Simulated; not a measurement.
# Phonon dispersion of AlP by LDA, PBE+D3(BJ) and PBE

AlP in the cubic space group F4̄3m. Each set was computed in Quantum ESPRESSO at the lattice constants that its functional gives at zero pressure. All runs share their settings: phonons from the forces in 3 × 3 × 3 supercells with displaced atoms (a plane-wave cutoff of 544 eV and 6 × 6 × 6 k-points for the unit cell).

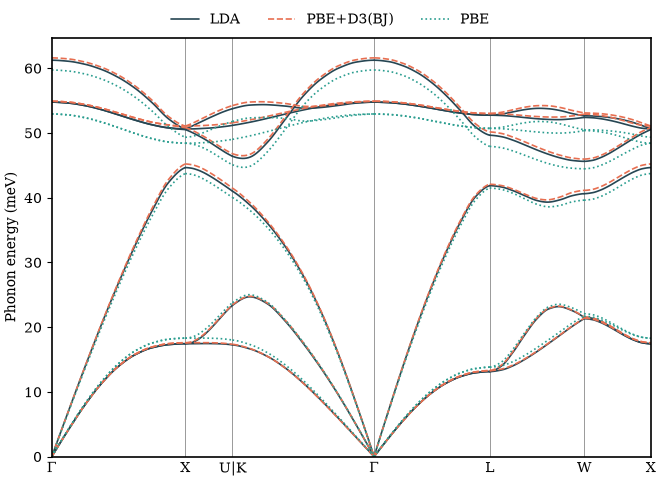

```
functional  lattice constants  highest frequency on the path
       LDA        a = 5.432 Å                       61.2 meV
PBE+D3(BJ)        a = 5.450 Å                       61.6 meV
       PBE        a = 5.506 Å                       59.7 meV
```

The highest frequency is 61.6 meV with PBE+D3(BJ) and 59.7 meV with PBE, 3.1 % apart.

Wall times in the study that this comes from, which may hold more runs than are used here (AlP, cutoff 40 Ry), on shared hosts:

| program | run | level | atoms | k-mesh | supercell | hardware | runs | wall time |
| --- | --- | --- | --- | --- | --- | --- | --- | --- |
| Quantum ESPRESSO's pw.x | SCF | LDA | 2 | 6×6×6 to 8×8×8 | – | 8 MPI ranks of Arm Neoverse V2 | 2 | 1.2 to 1.6 s each |
| Quantum ESPRESSO's pw.x | cell relaxation | LDA | 2 | 8×8×8 | – | 8 MPI ranks of Arm Neoverse V2 | 1 | 3.9 s |
| Quantum ESPRESSO's ph.x | phonons by linear response | LDA | 2 | 8×8×8 | – | 8 MPI ranks of Arm Neoverse V2 | 1 | 13 s |
| Quantum ESPRESSO's pw.x | SCF | LDA | 54 in the unit cell | 2×2×2 | 3×3×3 | 4 MPI ranks of Arm Neoverse V2 | 2 | 9.6 to 10 min each |
| Quantum ESPRESSO's pw.x | SCF | PBE+D3(BJ) | 2 | 6×6×6 to 8×8×8 | – | 4 MPI ranks of Arm Neoverse V2 | 2 | 1.6 to 2.3 s each |
| Quantum ESPRESSO's pw.x | cell relaxation | PBE+D3(BJ) | 2 | 8×8×8 | – | 4 MPI ranks of Arm Neoverse V2 | 1 | 6 s |
| Quantum ESPRESSO's d3hess.x | Hessian of the dispersion term | PBE+D3(BJ) | 2 | 8×8×8 | – | 1 thread of Arm Neoverse V2 | 1 | 1.5 s |
| Quantum ESPRESSO's ph.x | phonons by linear response | PBE+D3(BJ) | 2 | 8×8×8 | – | 4 MPI ranks of Arm Neoverse V2 | 1 | 24 s |
| Quantum ESPRESSO's pw.x | SCF | PBE+D3(BJ) | 54 in the unit cell | 2×2×2 | 3×3×3 | 2 MPI ranks of Arm Neoverse V2 | 2 | 16 min each |
| Quantum ESPRESSO's pw.x | SCF | PBE | 2 | 6×6×6 to 8×8×8 | – | 8 MPI ranks of Intel Xeon 6975P-C (Granite Rapids) | 2 | 2.1 to 2.7 s each |
| Quantum ESPRESSO's pw.x | cell relaxation | PBE | 2 | 8×8×8 | – | 8 MPI ranks of Intel Xeon 6975P-C (Granite Rapids) | 1 | 6 s |
| Quantum ESPRESSO's ph.x | phonons by linear response | PBE | 2 | 8×8×8 | – | 8 MPI ranks of Intel Xeon 6975P-C (Granite Rapids) | 1 | 16 s |
| Quantum ESPRESSO's pw.x | SCF | PBE | 54 in the unit cell | 2×2×2 | 3×3×3 | 4 MPI ranks of Intel Xeon 6975P-C (Granite Rapids) | 1 | 6.4 min |

Each time is that of one step. Some steps read the files of earlier runs, which need not all be listed here.

[This study's Quantum ESPRESSO runs used version 7.5.]
